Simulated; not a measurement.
# Vibrational modes of ZnCu₂SnS₄

ZnCu₂SnS₄ (space group I4̄, No. 82). Drawn are three of the zone-centre modes. The arrows give direction and relative size of each atom's displacement. Modes computed with r²SCAN+rvv10 by finite displacements in a 1 × 1 × 1 supercell, at the computed lattice constants.

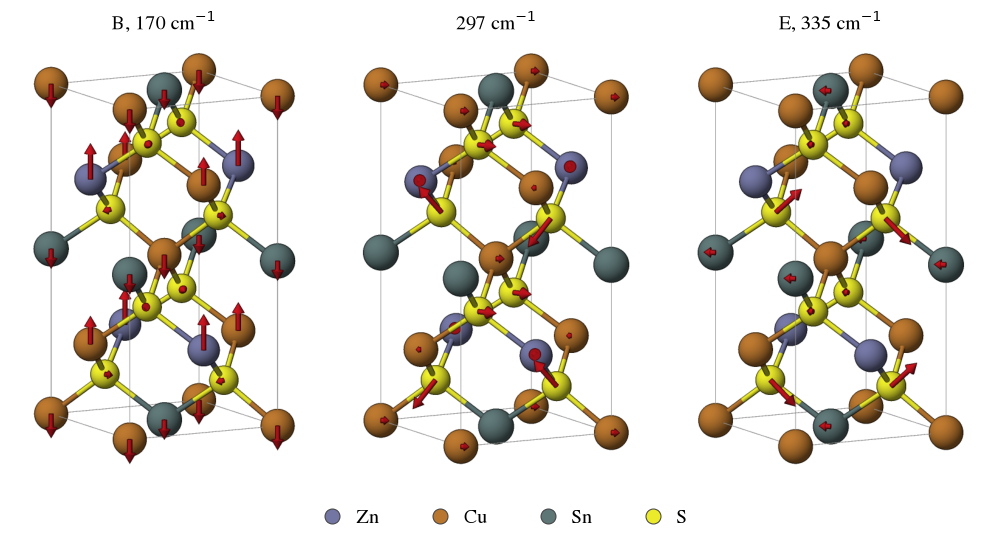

The B mode at 170 cm⁻¹: Cu has 38 % of the kinetic energy. The mode at 297 cm⁻¹ is twofold, so the motion can also point elsewhere; in it S has 80 % of the kinetic energy. The E mode at 335 cm⁻¹ is twofold, so the motion can also point elsewhere; in it S has 83 % of the kinetic energy.

Run time: 43 s on 1 × NVIDIA GB200 (shared by up to 2 runs) with 16 threads of Arm Neoverse V2, shared host (finite-displacement phonons, r2SCAN+rVV10, ZnCu2SnS4, 8 atoms, k-mesh 8×8×8, cutoff 500 eV, supercell 1×1×1).
